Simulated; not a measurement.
C$_{8}$F: single-point calculation (part 1 of 2)

The run: single-point calculation of C$_{8}$F (slab, 9 atoms in the cell). Method and program: DFT, PBEsol, plane waves, PAW, spin-polarised.

The structure derives from an entry of the Crystallography Open Database. Figures and captions count atoms from 1; the log counts them from 0 in places.

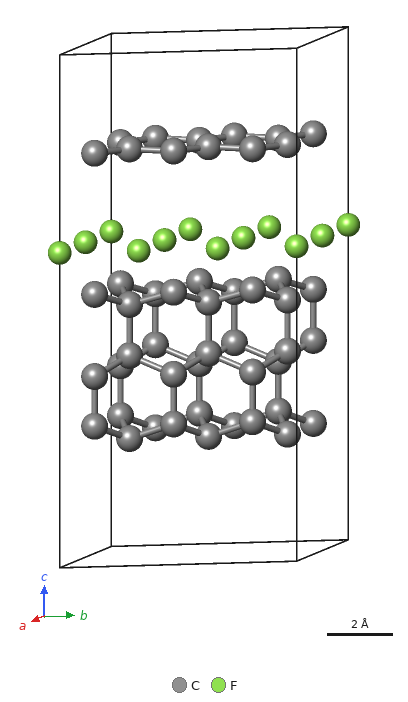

The structure (ball-and-stick view of the 2 × 3 repeat of the cell, with the vacuum cut short, seen slightly off an axis). An atom can appear more than once, as a periodic image.

**The input**
```yaml
crystal:
  lattice:
    - [2.4988149646, 0.0, 0.0]
    - [-1.2494074823, 2.1640372387, 0.0]
    - [0.0, 0.0, 25.7638682892]
  atoms:
    - { symbol: C, position: [0.3333333333, 0.6666666667, 0.3299194013] }
    - { symbol: C, position: [0.6666666667, 0.3333333333, 0.3502041955] }
    - { symbol: C, position: [0.6666666667, 0.3333333333, 0.4106688375] }
    - { symbol: C, position: [0.3333333333, 0.6666666667, 0.4309536318] }
    - { symbol: C, position: [0.3333333333, 0.6666666667, 0.4930900656] }
    - { symbol: C, position: [0.6666666667, 0.3333333333, 0.5105567114] }
    - { symbol: C, position: [0.6666666667, 0.3333333333, 0.6823187358] }
    - { symbol: C, position: [0.3333333333, 0.6666666667, 0.6823158736] }
    - { symbol: F, position: [0.0, 0.0, 0.5662758329], spin: 1.0 }
basis:
  ecutwfc: 420
kpoints:
  mp_grid: { grid: [12, 12, 1] }
hamiltonian:
  xc: pbesol
scf:
  occupations: { method: tetrahedron_uncorrected }
  mixing: { preconditioner: none }
output:
  forces: true
  eigenvalues: true
magnetization:
  spin_polarized: true
efield:
  axis: 3
  dipole_correction: true
  ramp_width: 0.04
```

Hardware: 2 threads of AMD EPYC (Zen 3), 189 GiB of memory available, shared host.

Run as:
```bash
dft run input.yaml --threads 2 --pin off --max-ram 5120MiB --backend cpu --events-out ev --progress --plain --runs-dir out
```

**What the program printed**
```
Engine: dft, x86_64-unknown-linux-gnu
Pseudopotentials: kind: paw
Pseudopotential: C, paw, valence charge 4, recommended cutoff 420 eV (normal), C.paw
Pseudopotential: F, paw, valence charge 7, recommended cutoff 420 eV (normal), F.paw
Functional definition: PBEsol
  exchange = pbesol_x
  correlation = pbesol_c
Crystal: 9 atoms, lattice volume = 139.319 Å³
Basis set: ecut = 420 eV, 2697 PW (Γ), exchange–correlation on 36×36×360 points (8 copies of the dense FFT grid, shifted against one another)
Bands: 29, of which v1, the nominal top of the filled ones, is band 20 counted from 1 (19 counted from 0)
Symmetry: 6 space group operations
k-points: 19 of 144 (time reversal used)
Non-local potential: C, projectors of the file, l = 0: 2, l = 1: 2, l = 2: 1
Non-local potential: F, projectors of the file, l = 0: 2, l = 1: 2, l = 2: 1
PAW form: soft (Blöchl's): semilocal exchange-correlation on the pseudo side does not see the compensation charge
PAW frozen core: C, regenerated for the run's functional, and the local potential with it (the file was generated under x = pbe(κ = 0.804, μ = 0.2195149727645171), c = pbe(β = 0.06672455060314922))
PAW frozen core: F, regenerated for the run's functional, and the local potential with it (the file was generated under x = pbe(κ = 0.804, μ = 0.2195149727645171), c = pbe(β = 0.06672455060314922))
PAW one-centre angular grid: C, 110 points (default); XC on 64 Gauss nodes
PAW one-centre angular grid: F, 110 points (default); XC on 64 Gauss nodes
Starting moments: Σ|m| = 1 μB on 1 of 9 sites
Initial wavefunctions: pseudopotential atomic-orbital guess
Functional: x = pbesol(κ = 0.804, μ = 0.12345679012345678), c = pbesol(β = 0.046)
```

Time and hardware: the run behind this (9 atoms in its input) took 36 s of wall time on 2 threads of AMD EPYC (Zen 3). The machine was shared, and the program was a development build.
